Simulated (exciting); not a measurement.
**CdPd: 7 runs along one coordinate**

System: CdPd (2 atoms in the cell).
Method: Kohn-Sham DFT of a periodic cell, PBEsol, all-electron LAPW+lo, shipped species files, no spin polarisation (exciting sodium).

The 7 runs differ only in the geometry, by an even scaling of the cell at fixed fractional positions. The structure derives from an entry of the Crystallography Open Database.

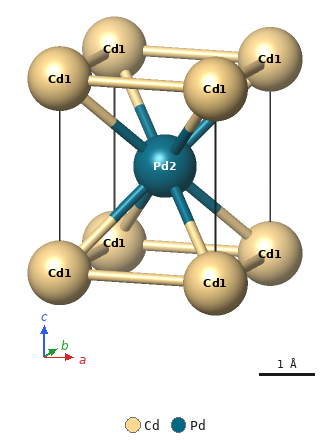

Figure 1. The structure of run 4 (ball-and-stick view of the cell of the calculation, seen slightly off an axis; atoms are numbered from 1 in the order of the input). An atom can appear more than once, as a periodic image.

**Input of run 4**
```
<input>
  <title>CdPd</title>
  <structure speciespath="./" tshift="false">
    <crystal scale="1">
      <basevect>5.721334814917 0.000000000000 0.000000000000</basevect>
      <basevect>0.000000000000 5.721334814917 0.000000000000</basevect>
      <basevect>0.000000000000 0.000000000000 6.861595558516</basevect>
    </crystal>
    <species speciesfile="Cd.xml" rmt="2.3">
      <atom coord="0.000000000000 0.000000000000 0.000000000000"/>
    </species>
    <species speciesfile="Pd.xml" rmt="2.3">
      <atom coord="0.500000000000 0.500000000000 0.500000000000"/>
    </species>
  </structure>
  <groundstate do="fromscratch" ngridk="9 9 7" rgkmax="9" gmaxvr="14" lmaxapw="10" lmaxmat="10" lmaxvr="8" xctype="GGA_PBE_SOL" stype="Fermi Dirac" swidth="0.00183747" nempty="14" ValenceRelativity="iora*" epsengy="1e-05" epspot="1e-05" maxscl="60" tforce="true" outputlevel="normal"/>
</input>
```

Command:
```bash
OMP_NUM_THREADS=1 exciting_smp
```

Lattice vectors (Å) and fractional positions of run 4:
```
   3.027600    0.000000    0.000000
   0.000000    3.027600    0.000000
   0.000000    0.000000    3.631000
Cd  0.000000  0.000000  0.000000
Pd  0.500000  0.500000  0.500000
```

Run 6 has the same physical settings and fractional positions; its lattice vectors (Å) are:
```
   3.067441    0.000000    0.000000
   0.000000    3.067441    0.000000
   0.000000    0.000000    3.678782
```

**Results, with one run withheld**

```csv
run,volume per atom (Å³),"free energy per atom, from the lowest run given (meV)"
1,15.643,19.53
2,15.976,6.07
3,16.309,0.37
4,16.642,0.00
5,16.974,5.28
6,17.307,?
7,17.640,29.38
```

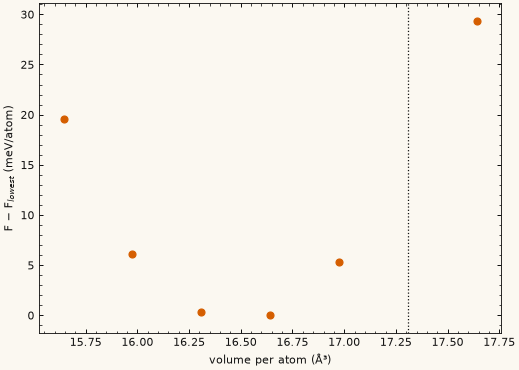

Figure 2. Free energy per atom of the runs given; the dotted line marks run 6.

Estimate the energy of run 6 from the others.

A cubic polynomial in V^(−2/3) (the Birch–Murnaghan form), fitted to the 6 runs given, misses them by at most 0.25 meV per atom. With x = V^(−2/3) − 0.15424 Å⁻², it reads F = −0.60406 − 256.62 x + 6.5797e+05 x² + 3.3893e+06 x³ (meV per atom). At run 6 it gives 15.30 meV per atom, and the run itself gives 15.03. The fit has its minimum at 16.477 Å³ per atom, where V d²F/dV² gives 136 GPa. Cell shape and fractional positions are held, so this is the stiffness under even scaling; the relaxed bulk modulus wasn't computed.

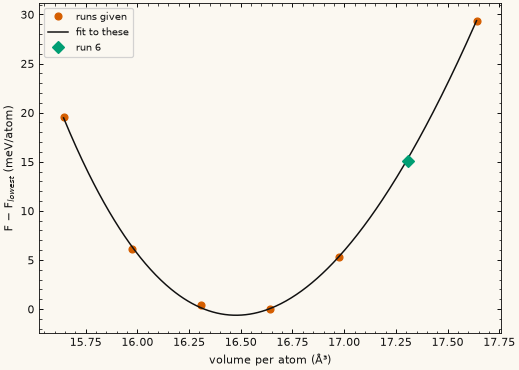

Figure 3. The fit and the withheld run.

**Some lines of the output (run 6)**
```
[...]
 Absolute change in total energy   (target) :  0.187796E-04  ( 0.100000E-04)
 Total energy                               :    -10638.08053589
 Fermi energy                               :         0.31031380
 DOS at Fermi energy (states/Ha/cell)       :        13.75464613
 Absolute change in total energy   (target) :  0.369426E-04  ( 0.100000E-04)
 Total energy                               :    -10638.08052973
 Fermi energy                               :         0.31031382
 DOS at Fermi energy (states/Ha/cell)       :        13.75464482
 Absolute change in total energy   (target) :  0.616285E-05  ( 0.100000E-04)
 Total energy                               :    -10638.08053072
 DOS at Fermi energy (states/Ha/cell)       :        13.75464462
 Absolute change in total energy   (target) :  0.992872E-06  ( 0.100000E-04)
 Total energy                               :    -10638.08053101
 DOS at Fermi energy (states/Ha/cell)       :        13.75464470
```

Wall-clock times with 2 atoms in the input: PBEsol equation of state (6 runs), 54 to 70 s each; PBEsol single point, 69 s. They ran on one thread of AMD EPYC 7R13 (Zen 3). Each time covers all that its run computed. The hosts were shared with other jobs, which can slow a run.
